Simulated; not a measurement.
## The energy per atom of Y3Al2 (P4_2/mnm)

Wanted: Y3Al2 (P4_2/mnm) at rest, in the settings of the defect cells.

Program: an electronic-structure code. Level of theory: plane-wave PAW DFT, PBEsol; relaxation of a reference phase for chemical potentials; PAW set soft_1. Results are calculated unless marked as measured.

## Step 1: Starting point

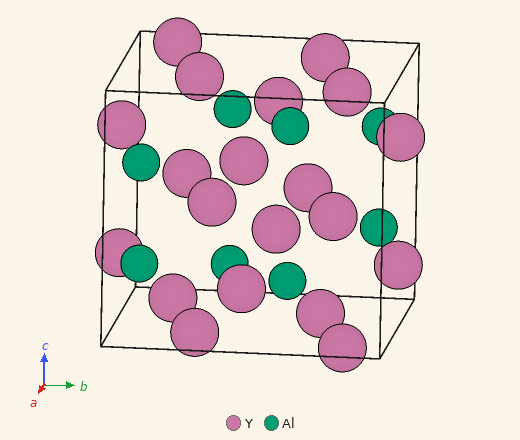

The cell as given, slightly off an axis (yttrium pink, aluminium teal). Some periodic images of atoms are drawn too.

Structure file:

```xyz
20
Lattice="8.2363 0.0000 0.0000 0.0000 8.2363 0.0000 0.0000 0.0000 7.6781" Properties=species:S:1:pos:R:3 pbc="T T T"
Y     4.1181    0.0000    1.9195
Y     4.1181    0.0000    5.7586
Y     0.0000    4.1181    1.9195
Y     0.0000    4.1181    5.7586
Y     6.9754    6.9754    0.0000
Y     5.3791    2.8572    3.8391
Y     2.8572    5.3791    3.8391
Y     1.2609    1.2609    0.0000
Y     5.7701    2.4662    0.0000
Y     1.6519    1.6519    3.8391
Y     6.5844    6.5844    3.8391
Y     2.4662    5.7701    0.0000
Al    5.0901    5.0901    1.5163
Al    7.2643    0.9720    5.3553
Al    0.9720    7.2643    5.3553
Al    3.1462    3.1462    1.5163
Al    0.9720    7.2643    2.3228
Al    7.2643    0.9720    2.3228
Al    5.0901    5.0901    6.1618
Al    3.1462    3.1462    6.1618
```

## Step 2: Reference phase

Lattice and positions are set free, within the symmetry that the program keeps.

File pbesol/input.yaml:

```yaml
crystal:
  lattice:
    - [8.2362928, 0.0, 0.0]
    - [0.0, 8.2362928, 0.0]
    - [0.0, 0.0, 7.6781172]
  atoms:
    - { symbol: "Y", position: [0.5, 0.0, 0.25] }
    - { symbol: "Y", position: [0.5, 0.0, 0.75] }
    - { symbol: "Y", position: [0.0, 0.5, 0.25] }
    - { symbol: "Y", position: [0.0, 0.5, 0.75] }
    - { symbol: "Y", position: [0.84690466, 0.84690466, 0.0] }
    - { symbol: "Y", position: [0.65309534, 0.34690466, 0.5] }
    - { symbol: "Y", position: [0.34690466, 0.65309534, 0.5] }
    - { symbol: "Y", position: [0.15309534, 0.15309534, 0.0] }
    - { symbol: "Y", position: [0.70056446, 0.29943554, 0.0] }
    - { symbol: "Y", position: [0.20056446, 0.20056446, 0.5] }
    - { symbol: "Y", position: [0.79943554, 0.79943554, 0.5] }
    - { symbol: "Y", position: [0.29943554, 0.70056446, 0.0] }
    - { symbol: Al, position: [0.61801186, 0.61801186, 0.19748128] }
    - { symbol: Al, position: [0.88198814, 0.11801186, 0.69748128] }
    - { symbol: Al, position: [0.11801186, 0.88198814, 0.69748128] }
    - { symbol: Al, position: [0.38198814, 0.38198814, 0.19748128] }
    - { symbol: Al, position: [0.11801186, 0.88198814, 0.30251872] }
    - { symbol: Al, position: [0.88198814, 0.11801186, 0.30251872] }
    - { symbol: Al, position: [0.61801186, 0.61801186, 0.80251872] }
    - { symbol: Al, position: [0.38198814, 0.38198814, 0.80251872] }
basis:
  ecutwfc: 420
  xc_grid: 2
hamiltonian:
  xc: pbesol
  pseudopotentials: { kind: paw, paw: { folder: soft_1 }, xc_functional: pbe }
kpoints:
  mp_grid: { grid: [5, 5, 5] }
scf:
  occupations: { method: fermi_dirac, width: 0.05 }
  max_iter: 150
output:
  forces: true
  stress: true
relax:
  f_tol: 0.01
  max_steps: 60
  cell: {}
checkpoint:
  write: "../pbesol.run"
  compress: false
  write_wavefunctions: false
  write_every: 100000
```

Run with:

```bash
dft run input.yaml --threads 4 --pin off --max-ram 6594MiB --backend cpu --events-out ev --progress --plain --runs-dir out
```

Numbers of over 12 decimals in the logs are rounded to 6 here.

The log of the run:

```text
[... repeated set-up lines and file paths are left out, and long positions are rounded to six places ...]
Engine: dft, aarch64-unknown-linux-gnu
Pseudopotentials: kind: paw
Pseudopotential: Y, paw, valence charge 11, recommended cutoff 420 eV (normal), soft_1/Y.paw
Pseudopotential: Al, paw, valence charge 3, recommended cutoff 420 eV (normal), soft_1/Al.paw
Functional definition: PBEsol
  exchange = pbesol_x
  correlation = pbesol_c
Crystal: 20 atoms, lattice volume = 520.857 Å³
Basis set: ecut = 420 eV, 10169 PW (Γ), exchange–correlation on 120×120×108 points (8 copies of the dense FFT grid, shifted against one another)
Bands: 98, of which v1, the nominal top of the filled ones, is band 78 counted from 1 (77 counted from 0)
Symmetry: 16 space group operations
Space group: P42/mnm (ITA 136), of the structure as read, at distance tolerance 8.0e-5 Å
k-points: 18 of 125
Non-local potential: Y, projectors of the file, l = 0: 3, l = 1: 2, l = 2: 2, l = 3: 1
Non-local potential: Al, projectors of the file, l = 0: 2, l = 1: 2, l = 2: 1
PAW form: soft (Blöchl's): semilocal exchange-correlation on the pseudo side does not see the compensation charge
PAW frozen core: Y, regenerated for the run's functional, and the local potential with it (the file was generated under x = pbe(κ = 0.804, μ = 0.219515), c = pbe(β = 0.066725))
PAW frozen core: Al, regenerated for the run's functional, and the local potential with it (the file was generated under x = pbe(κ = 0.804, μ = 0.219515), c = pbe(β = 0.066725))
PAW one-centre angular grid: Y, 590 points (default); XC on 64 Gauss nodes
PAW one-centre angular grid: Al, 110 points (default); XC on 64 Gauss nodes
Initial density: superposition of atomic densities (chi_scale 0.1, normalization cell, long waves kept (reshape's long-wave potential 0.00 eV rms))
Initial wavefunctions: pseudopotential atomic-orbital guess
Functional: x = pbesol(κ = 0.804, μ = 0.123457), c = pbesol(β = 0.046)
SCF iter   1: F=—  HF=-49745.758310 eV  |F-HF|=—  |Δ(HF+E_count)|=         —  Δρ=1.92e-2  dr2=4.03e0  ethr=3.10e-3  ⟨swp⟩=6.4  Hψ=7684  notcnv=0  defer=3
preconditioner: auto → Kerker (q_TF=auto, 2.232 Å⁻¹)  [metal: Δε(μ)=0.011 eV  Ē_g=3.473 eV  σ=0.050 eV  W_gap=0.05  n_scr=84 (ndim 8)  ℏωp=12.6 eV  f_vac=0.000  D(μ)=19.20/eV (n_scr^D=162)]
SCF iter   2: F=—  HF=-49744.981031 eV  |F-HF|=—  |Δ(HF+E_count)|=   7.77e-1  Δρ=1.18e-2  dr2=1.28e0  ethr=2.58e-3  ⟨swp⟩=1.1  Hψ=2043  notcnv=0  defer=16
SCF iter   3: F=—  HF=-49744.595610 eV  |F-HF|=—  |Δ(HF+E_count)|=   3.85e-1  Δρ=2.25e-3  dr2=3.46e-2  ethr=8.19e-4  ⟨swp⟩=3.1  Hψ=2602  notcnv=0  defer=41
SCF iter   4: F=—  HF=-49744.589184 eV  |F-HF|=—  |Δ(HF+E_count)|=   6.43e-3  Δρ=3.40e-4  dr2=1.24e-3  ethr=2.22e-5  ⟨swp⟩=2.0  Hψ=2248  notcnv=0  defer=41
SCF iter   5: F=—  HF=-49744.589053 eV  |F-HF|=—  |Δ(HF+E_count)|=   1.31e-4  Δρ=8.43e-5  dr2=1.08e-4  ethr=7.96e-7  ⟨swp⟩=2.0  Hψ=2276  notcnv=0  defer=41
SCF iter   6: F=—  HF=-49744.589044 eV  |F-HF|=—  |Δ(HF+E_count)|=   9.38e-6  Δρ=2.20e-5  dr2=3.56e-6  ethr=6.90e-8  ⟨swp⟩=2.0  Hψ=1990  notcnv=0  defer=41
SCF iter   7: F=—  HF=-49744.589057 eV  |F-HF|=—  |Δ(HF+E_count)|=   1.37e-5  Δρ=5.10e-6  dr2=3.27e-7  ethr=2.28e-9  ⟨swp⟩=2.0  Hψ=2385  notcnv=0  defer=41
SCF iter   8: F=-49744.589057 eV  HF=-49744.589057 eV  |F-HF|=2.56e-9  |Δ(HF+E_count)|=   3.29e-8  Δρ=1.24e-6  dr2=9.34e-9  ethr=6.41e-11  ⟨swp⟩=4.0  Hψ=5093  notcnv=0
SCF 1 converged in 8 iterations: F = -49744.589057 eV  dr2 = 9.34e-9
  greatest PAW one-centre occupation: 0.993 electrons in one spin orbital (limit 2), on the Y atom at site 3 (counted from 0), in its partial waves of l = 0
relax step   1: F+E_penalty+E_count = -49744.58905720 eV  Δ(F+E_penalty+E_count) = +0.000e0 eV  max|allowed force component| = 3.793e-2 eV/Å  Δτ_max = 0.0000 Å  P = -2.056 GPa  Ω = 520.857 Å³  (8 SCF iters, dr2 threshold 1.00e-7 eV, accepted)
[... the SCF cycles and remarks between the steps are left out from here to the last step ...]
relax step   2: F+E_penalty+E_count = -49744.67235955 eV  Δ(F+E_penalty+E_count) = -8.330e-2 eV  max|allowed force component| = 8.869e-2 eV/Å  Δτ_max = 0.0190 Å  P = +1.415 GPa  Ω = 491.763 Å³  energy of the carried Pulay correction = +1.934e-3 eV  (5 SCF iters, dr2 threshold 2.00e-6 eV, accepted)
relax step   3: F+E_penalty+E_count = -49744.72338152 eV  Δ(F+E_penalty+E_count) = -5.102e-2 eV  max|allowed force component| = 1.102e-2 eV/Å  Δτ_max = 0.0112 Å  P = -0.050 GPa  Ω = 502.832 Å³  energy of the carried Pulay correction = +1.185e-3 eV  (5 SCF iters, dr2 threshold 2.00e-6 eV, accepted)
relax step   4: F+E_penalty+E_count = -49744.72390633 eV  Δ(F+E_penalty+E_count) = -5.248e-4 eV  max|allowed force component| = 4.383e-3 eV/Å  Δτ_max = 0.0031 Å  P = -0.004 GPa  Ω = 502.374 Å³  energy of the carried Pulay correction = +1.216e-3 eV  (5 SCF iters, dr2 threshold 2.76e-8 eV, accepted)
Initial wavefunctions: pseudopotential atomic-orbital guess (no wavefunctions were taken with the density)
iter 1 solved again at ethr=1.57e-7 eV; its pass at ethr=3.10e-3 eV (dr2=2.45e-4 eV) is discarded
SCF iter   1: F=—  HF=-49744.723401 eV  |F-HF|=—  |Δ(HF+E_count)|=         —  Δρ=1.45e-5  dr2=1.22e-7  ethr=1.57e-7  ⟨swp⟩=3.2  Hψ=11814  notcnv=0
eigensolver tolerance schedule: the retry pair's looser diagonalisation over-reported the residual by 2013.80 of it (diagonalisation noise at 0.11 of the residual, at the tolerance the schedule requests for it); [...]
SCF iter   2: F=—  HF=-49744.722842 eV  |F-HF|=—  |Δ(HF+E_count)|=   5.59e-4  Δρ=7.63e-6  dr2=3.42e-8  ethr=7.80e-11  ⟨swp⟩=2.9  Hψ=3579  notcnv=0
SCF iter   3: F=—  HF=-49744.722842 eV  |F-HF|=—  |Δ(HF+E_count)|=   6.31e-8  Δρ=5.07e-7  dr2=1.37e-9  ethr=2.19e-11  ⟨swp⟩=3.0  Hψ=3384  notcnv=0
SCF iter   4: F=-49744.722842 eV  HF=-49744.722842 eV  |F-HF|=7.28e-11  |Δ(HF+E_count)|=  9.46e-11  Δρ=1.29e-7  dr2=1.32e-10  ethr=1.00e-12  ⟨swp⟩=4.0  Hψ=5141  notcnv=0
SCF 5 converged in 4 iterations: F = -49744.722842 eV  dr2 = 1.32e-10
relax step   5: F+E_penalty+E_count = -49744.72284239 eV  Δ(F+E_penalty+E_count) = +1.064e-3 eV  max|allowed force component| = 4.397e-3 eV/Å  Δτ_max = 0.0000 Å  P = -0.007 GPa  Ω = 502.374 Å³  stress off target by 2.37e-2 GPa  SCF on the basis re-selected at this cell (its energy is not comparable with the rows above)  (4 SCF iters)
basis re-selected at this cell: Δ(F+E_penalty+E_count) = +1.064e-3 eV, ΔP = -0.002 GPa vs the last step (what re-selecting the basis moved, of the pressure what is left beyond the Pulay correction that the steps carried, after the strain that the cell walked [...]
SCF converged after 4 iterations
Free energy (F): -49744.722842 eV
Harris-Foulkes:  -49744.722842 eV  (|F-HF|=7.28e-11)
Internal energy: -49744.537182 eV  (E = F + TS)
E sigma→0 (E₀):  -49744.630012 eV
Entropy (-TS):   -0.185660 eV (-9.283 meV/atom)
Fermi energy:    9.131618 eV
--- Per-component energies (eV) ---
  E_band       = -1330.313335
  E_kinetic    = 3969.779483
  E_local      = -7499.268104  (includes V_loc(G=0)·N_el)
  E_nonlocal   = 420.512755
  E_hartree    = 2485.465208
  E_xc         = -2423.932146
  E_vxc        = -2690.726670  (∫ρ·V_xc dr)
  E_paw        = -36819.871099  (= ΣΔE_a)
  E_vpaw       = -501.541583  (= ΣTr[D̂ρ^β])
  E_aug_tail   = 0.000259  (compensation charges beyond the density's cutoff)
  E_ewald      = -9879.161930
  E_core_change = 1.938392  (= ΣΔE_core)
  E_smearing   = -0.185660  (= −TS)
  E_closure    = -0.000000  (closes the sum)
  Σ components = -49744.722842   (vs F -49744.722842, Δ=0.00e0)
--- Forces (eV/Å), atoms counted from 1 ---
  atom   1  Y     -0.00000000     0.00000000    -0.00000000
  atom   2  Y     -0.00000000     0.00000000     0.00000000
  atom   3  Y      0.00000000     0.00000000     0.00000000
  atom   4  Y     -0.00000000     0.00000000     0.00000000
  atom   5  Y      0.00075057     0.00075057     0.00000000
  atom   6  Y     -0.00075057     0.00075057     0.00000000
  atom   7  Y      0.00075057    -0.00075057     0.00000000
  atom   8  Y     -0.00075057    -0.00075057     0.00000000
  atom   9  Y      0.00136709    -0.00136709     0.00000000
  atom  10  Y      0.00136709     0.00136709     0.00000000
  atom  11  Y     -0.00136709    -0.00136709     0.00000000
  atom  12  Y     -0.00136709     0.00136709     0.00000000
  atom  13  Al     0.00261105     0.00261105    -0.00439700
  atom  14  Al    -0.00261105     0.00261105    -0.00439700
  atom  15  Al     0.00261105    -0.00261105    -0.00439700
  atom  16  Al    -0.00261105    -0.00261105    -0.00439700
  atom  17  Al     0.00261105    -0.00261105     0.00439700
  atom  18  Al    -0.00261105     0.00261105     0.00439700
  atom  19  Al     0.00261105     0.00261105     0.00439700
  atom  20  Al    -0.00261105    -0.00261105     0.00439700
  max |Σ_I F_I| component: 1.65e-17 eV/Å
--- Stress (GPa, compression-positive) ---
        0.002033       0.000000       0.000000
        0.000000       0.002033       0.000000
        0.000000       0.000000      -0.023719
  P = ⅓ Tr σ = -0.0066 GPa (-0.066 kbar)
--- Relaxed structure (4 steps of the walk, 4 accepted, 1 SCFs on fresh bases) ---
  F+E_penalty+E_count = -49744.72284239 eV   max|allowed force component| = 4.397e-3 eV/Å   (the final SCF, on the basis selected at the relaxed cell)
  cell:  # Å, volume = 502.3737 Å³
    - [8.166035, 0, 0.0]
    - [0, 8.166035, 0.0]
    - [0.0, 0.0, 7.533632]
  atoms:
    - { symbol: Y, position: [0.500000, 0, 0.250000] }
    - { symbol: Y, position: [0.500000, 0, 0.750000] }
    - { symbol: Y, position: [0, 0.500000, 0.250000] }
    - { symbol: Y, position: [0, 0.500000, 0.750000] }
    - { symbol: Y, position: [0.848895, 0.848895, 0] }
    - { symbol: Y, position: [0.651105, 0.348895, 0.500000] }
    - { symbol: Y, position: [0.348895, 0.651105, 0.500000] }
    - { symbol: Y, position: [0.151105, 0.151105, 0] }
    - { symbol: Y, position: [0.700761, 0.299239, 0] }
    - { symbol: Y, position: [0.200761, 0.200761, 0.500000] }
    - { symbol: Y, position: [0.799239, 0.799239, 0.500000] }
    - { symbol: Y, position: [0.299239, 0.700761, 0] }
    - { symbol: Al, position: [0.619346, 0.619346, 0.196575] }
    - { symbol: Al, position: [0.880654, 0.119346, 0.696575] }
    - { symbol: Al, position: [0.119346, 0.880654, 0.696575] }
    - { symbol: Al, position: [0.380654, 0.380654, 0.196575] }
    - { symbol: Al, position: [0.119346, 0.880654, 0.303425] }
    - { symbol: Al, position: [0.880654, 0.119346, 0.303425] }
    - { symbol: Al, position: [0.619346, 0.619346, 0.803425] }
    - { symbol: Al, position: [0.380654, 0.380654, 0.803425] }
```

Wall time 55 s (4 threads of Arm Neoverse V2, shared host); peak memory 1.8 GiB; 3.6 min of CPU time.

Step by step:

```csv
step,energy less that of the first step (eV),largest force component (eV/Å),pressure (GPa),volume (Å³)
1,0.0000,0.0379,-2.06,520.86
2,-0.0833,0.0887,1.42,491.76
3,-0.1343,0.0110,-0.05,502.83
4,-0.1348,0.0044,0.00,502.37
5*,-0.1338,0.0044,-0.01,502.37
```

Relaxation steps marked * repeat the geometry before them on a plane-wave basis chosen anew for their cell, so energy and pressure can jump there.

Forces are held to the 16 operations that the run works with; a distortion that breaks them can't arise in this run.

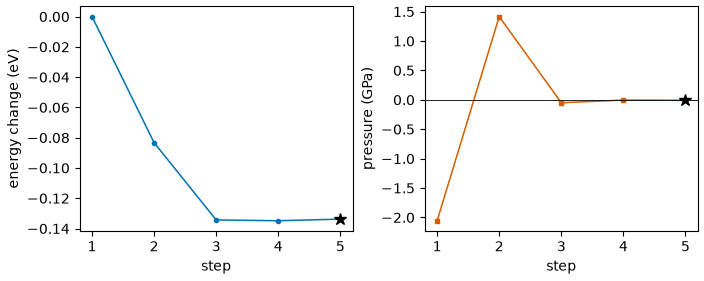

Energy and pressure along the relaxation. Stars mark steps on a basis chosen anew.

```csv
"conventional cell, symmetrised",before,after,change
a (Å),8.236,8.166,-0.9 %
b (Å),8.236,8.166,-0.9 %
c (Å),7.678,7.534,-1.9 %
volume (Å³/atom),26.04,25.12,-3.5 %
```

The atoms that moved most (Å, as changes of fractional coordinates times the final cell):

```csv
atom,dx,dy,dz,length
Y7,0.016,-0.016,0.000,0.023
Y6,-0.016,0.016,0.000,0.023
Y8,-0.016,-0.016,0.000,0.023
Y5,0.016,0.016,0.000,0.023
Al16,-0.011,-0.011,-0.007,0.017
Al20,-0.011,-0.011,0.007,0.017
Al15,0.011,-0.011,-0.007,0.017
Al14,-0.011,0.011,-0.007,0.017
```

The relaxed structure:

```
Y Al
1.0
     8.16603    0.00000    0.00000
     0.00000    8.16603    0.00000
     0.00000    0.00000    7.53363
Y Al
12 8
Direct
  0.50000 0.00000 0.25000
  0.50000 0.00000 0.75000
  0.00000 0.50000 0.25000
  0.00000 0.50000 0.75000
  0.84889 0.84889 0.00000
  0.65111 0.34889 0.50000
  0.34889 0.65111 0.50000
  0.15111 0.15111 0.00000
  0.70076 0.29924 0.00000
  0.20076 0.20076 0.50000
  0.79924 0.79924 0.50000
  0.29924 0.70076 0.00000
  0.61935 0.61935 0.19658
  0.88065 0.11935 0.69658
  0.11935 0.88065 0.69658
  0.38065 0.38065 0.19658
  0.11935 0.88065 0.30342
  0.88065 0.11935 0.30342
  0.61935 0.61935 0.80342
  0.38065 0.38065 0.80342
```

This step gave:

```yaml
energy_per_atom_on_the_program_s_zero: -2487.2315 eV
```

The relaxation ends with a largest force component of 0.0044 eV/Å and a pressure of -0.01 GPa.

## Step 3: Outcome

| Property | Result |
| --- | --- |
| formation energy from Y (hcp) and Al (fcc) | -0.355 eV/atom |
| volume per atom, start and end | 26.04 and 25.12 Å³ |
| cell vectors at the end, lengths | 8.166, 8.166, 7.534 Å |

The cell shrank by 3.5 % in volume. From the first step to the last the energy fell by 0.134 eV, across changes of basis, and the largest move was 0.023 Å (Y6 and 3 other atoms alike). The energy per atom is on the program's own zero and has a meaning only in differences between runs alike.

[Logs are printed without paths, hosts, clocks, repeated set-up lines and the standing remarks that a program may print on its own settings, such as how far it seeks lower states.]

[Elemental Th, Pa, Ac and Ra were run at their measured lattice, without relaxation.]

[Hosts, paths, dates, database ids (printed as entryN), source tags and the programs' standing remarks are cut or masked in the printed files.]
